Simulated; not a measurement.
**Energy of V along a strain of the cell**

System: V (1 atom in the cell).
Method: Kohn-Sham DFT of a periodic cell, PBEsol, built-in PAW, spin-polarised.

The 6 runs differ only in the geometry, by a strain of the cell at fixed fractional positions. Against run 4, the strain is εxy = η. The structure derives from an entry of the Crystallography Open Database.

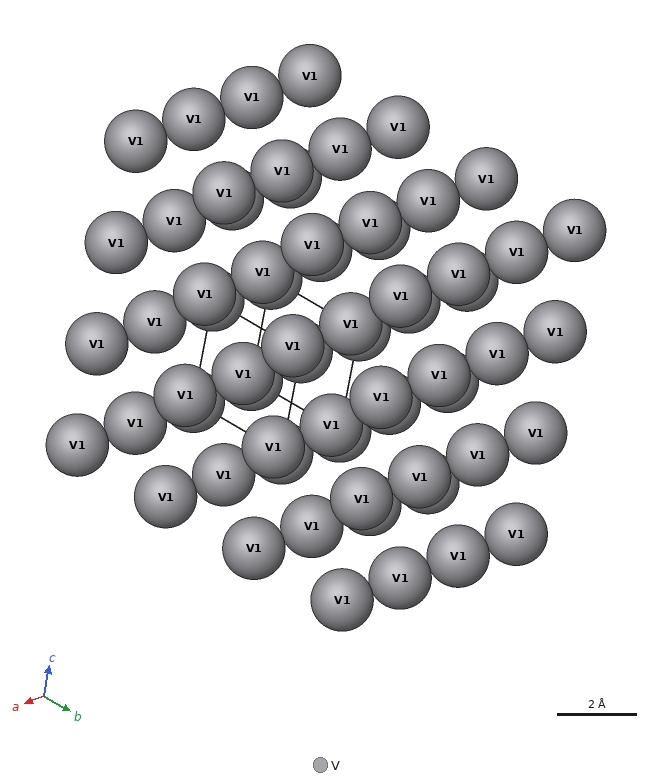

Figure 1. The structure of run 4 (spheres-only view of the cell of the calculation, repeated 3 × 3 × 3, seen at an oblique angle; atoms are numbered from 1 in the order of the input).

### Input of run 4
```yaml
crystal:
  lattice:
    - [-1.50677825, 1.50677825, 1.51435]
    - [1.50677825, -1.50677825, 1.51435]
    - [1.52192175, 1.52192175, -1.51435]
  atoms:
    - { symbol: V, position: [0.0, 0.0, 0.0], spin: 2.0 }
hamiltonian:
  xc: pbesol
  pseudopotentials: { kind: paw }
magnetization:
  spin_polarized: true
kpoints:
  mp_grid: { grid: [10, 10, 10] }
scf:
  occupations: { method: fermi_dirac, width: 0.05 }
output:
  forces: true
  stress: true
  eigenvalues: true
```

Command:
```bash
dft run input.yaml --threads 2 --pin off --max-ram 5632MiB --backend cpu --events-out ev --progress --plain --runs-dir out
```

Lattice vectors (Å) and fractional positions of run 4:
```
  -1.506778    1.506778    1.514350
   1.506778   -1.506778    1.514350
   1.521922    1.521922   -1.514350
V   0.000000  0.000000  0.000000
```

Run 3 differs from it as follows:
```diff
-    - [-1.50677825, 1.50677825, 1.51435]
-    - [1.50677825, -1.50677825, 1.51435]
-    - [1.52192175, 1.52192175, -1.51435]
+    - [-1.51435, 1.51435, 1.51435]
+    - [1.51435, -1.51435, 1.51435]
+    - [1.51435, 1.51435, -1.51435]
```

### Results, with one run withheld

```tsv
run	strain parameter η (%)	free energy per atom, from the lowest run given (meV)	pressure (GPa)
1	−2.5001	1.22	−11.51
2	−1.0000	0.00	−11.38
3	−0.5000	?	?
4	0.0000	0.00	−11.38
5	0.5000	0.27	−11.41
6	1.5000	1.22	−11.51
```

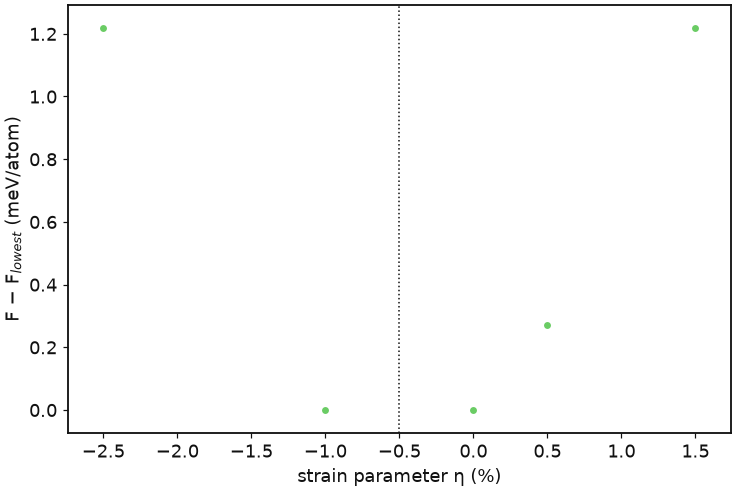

Figure 2. Free energy per atom of the runs given; the dotted line marks run 3.

Estimate the energy of run 3 from the others.

A cubic polynomial in the coordinate, fitted to the 5 runs given, misses them by at most 0.01 meV per atom. With x = η + 0.3000, it reads F = −0.060842 + 0.1462 x + 0.32203 x² − 0.0041522 x³ (meV per atom). At run 3 it gives −0.08 meV per atom, and the run itself gives −0.10. The fit has its minimum at η = −0.5260 %.

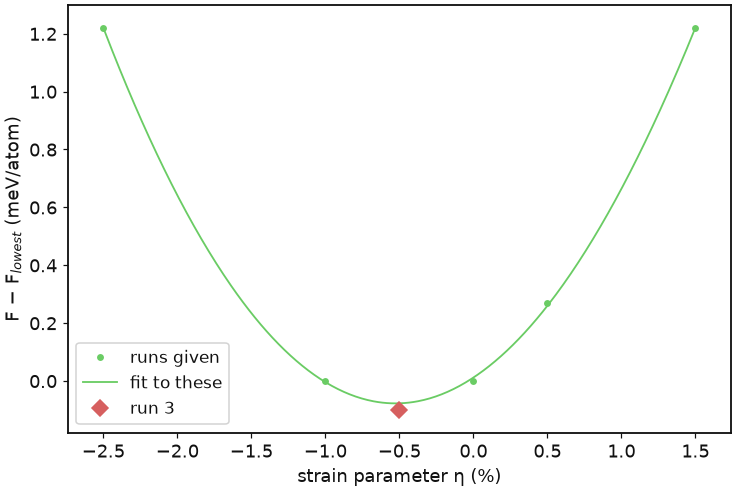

Figure 3. The fit and the withheld run.

### Output, shortened to warnings, some set-up lines, iterations and results (run 3)
```
WARN: the starting moments were not kept: the SCF closed with an absolute magnetisation of 2.3e-6 μB, where they sum to 2 μB in size (1 site). That is at most 0.1 of that sum. Measured as dr2_m measures the in/out step, that magnetisation stands 1.5e-12 eV from none, at or under the dr2_threshold of 1.0e-7 eV: it is no larger than a step whose dr2_m would equal this threshold. The system may hold …
Basis set: ecut = 420 eV, 249 PW (Γ), exchange–correlation on 36×36×36 points (8 copies of the dense FFT grid, shifted against one another)
Symmetry: 48 space group operations
k-points: 47 of 1000
Initial density: superposition of atomic densities (chi_scale 0.1, normalization cell)
[...]
SCF iter   1: F=—  HF=-2886.594396 eV  |F-HF|=—  |Δ(HF+E_count)|=         —  Δρ=1.91e-1 (↑1.91e-1 ↓8.93e-2)  dr2=1.85e0  dr2_m=2.37e0  M=0.222 μB ∫|m|=0.222 μB  β_m=0.30  …
SCF iter   2: F=—  HF=-2885.237810 eV  |F-HF|=—  |Δ(HF+E_count)|=    1.36e0  Δρ=1.01e-1 (↑1.01e-1 ↓8.52e-2)  dr2=9.04e-2  dr2_m=1.09e0  M=0.252 μB ∫|m|=0.252 μB  β_m=0.46  …
SCF iter   3: F=—  HF=-2885.189137 eV  |F-HF|=—  |Δ(HF+E_count)|=   4.87e-2  Δρ=3.96e-2 (↑3.91e-2 ↓3.96e-2)  dr2=7.27e-4  dr2_m=1.96e-1  M=0.127 μB ∫|m|=0.127 μB  β_m=0.60  …
SCF iter   4: F=—  HF=-2885.261148 eV  |F-HF|=—  |Δ(HF+E_count)|=   7.20e-2  Δρ=2.61e-3 (↑2.61e-3 ↓1.97e-3)  dr2=1.15e-3  dr2_m=2.07e-4  M=0.035 μB ∫|m|=0.035 μB  β_m=0.72  …
SCF iter   5: F=—  HF=-2885.260834 eV  |F-HF|=—  |Δ(HF+E_count)|=   3.14e-4  Δρ=1.27e-3 (↑9.81e-4 ↓1.27e-3)  dr2=4.30e-5  dr2_m=1.53e-4  M=0.019 μB ∫|m|=0.020 μB  β_m=0.86  …
SCF iter   6: F=—  HF=-2885.260920 eV  |F-HF|=—  |Δ(HF+E_count)|=   8.67e-5  Δρ=5.45e-4 (↑5.45e-4 ↓3.15e-4)  dr2=1.63e-5  dr2_m=2.09e-5  M=0.007 μB ∫|m|=0.007 μB  β_m=0.93  …
SCF iter   7: F=—  HF=-2885.260933 eV  |F-HF|=—  |Δ(HF+E_count)|=   1.26e-5  Δρ=4.40e-5 (↑4.40e-5 ↓1.94e-5)  dr2=2.09e-7  dr2_m=9.77e-8  M=0.000 μB ∫|m|=0.000 μB  β_m=0.91  …
SCF iter   8: F=—  HF=-2885.260933 eV  |F-HF|=—  |Δ(HF+E_count)|=   4.82e-7  Δρ=1.27e-5 (↑9.55e-6 ↓1.27e-5)  dr2=5.54e-8  dr2_m=2.63e-9  M=-0.000 μB ∫|m|=0.000 μB  β_m=0.96  …
SCF iter   9: F=—  HF=-2885.260933 eV  |F-HF|=—  |Δ(HF+E_count)|=   3.98e-8  Δρ=1.65e-6 (↑1.22e-6 ↓1.65e-6)  dr2=9.40e-10  dr2_m=2.70e-11  M=-0.000 μB ∫|m|=0.000 μB  β_m=0.98 …
SCF iter  10: F=-2885.260933 eV  HF=-2885.260933 eV  |F-HF|=3.68e-11  |Δ(HF+E_count)|=  1.90e-10  Δρ=3.36e-7 (↑3.04e-7 ↓3.36e-7)  dr2=4.97e-11  dr2_m=1.01e-12  M=-0.000 μB …
SCF 1 converged in 10 iterations: F = -2885.260933 eV  dr2 = 4.97e-11
WARN: the starting moments were not kept: the SCF closed with an absolute magnetisation of 2.3e-6 μB, where they sum to 2 μB in size (1 site). That is at most 0.1 of that sum. Measured as dr2_m measures the in/out step, that magnetisation stands 1.5e-12 eV from none, at or under the dr2_threshold …
SCF converged after 10 iterations
Magnetization: -0.0000 μB (6.5000 up, 6.5000 down)
Absolute magnetization: 0.0000 μB (∫|ρ↑−ρ↓|, with the PAW one-centre terms)
Spin contamination: 0.0000 ħ² per cell (⟨S²⟩ above its minimum at these occupations)
Per-site moments (μB) at R_I (Å): [(-1.4896275691402005e-6, 1.081959095432296)]
Free energy (F): -2885.260933 eV
Harris-Foulkes:  -2885.260933 eV  (|F-HF|=3.68e-11)
Internal energy: -2885.247169 eV  (E = F + TS)
E sigma→0 (E₀):  -2885.254051 eV
Entropy (-TS):   -0.013765 eV (-13.765 meV/atom)
Fermi energy:    15.790566 eV
--- Per-component energies (eV) ---
  E_band       = -153.205856
  E_kinetic    = 335.149230
  E_local      = -915.054606  (includes V_loc(G=0)·N_el)
  E_nonlocal   = -44.395263
  E_hartree    = 416.067988
  E_xc         = -129.164801
  E_vxc        = -164.436691  (∫ρ·V_xc dr)
  E_paw        = -1085.949842  (= ΣΔE_a)
  E_vpaw       = -196.604467  (= ΣTr[D̂ρ^β])
[...]
```

The program warns: some starting moments were not kept.

Timing: 6 timed runs behind this (PBEsol single point) took 1.2 to 4 s of wall time each (median 3.7 s), on 2 threads of Arm Neoverse V1. The hosts were shared, and the program was a development build.
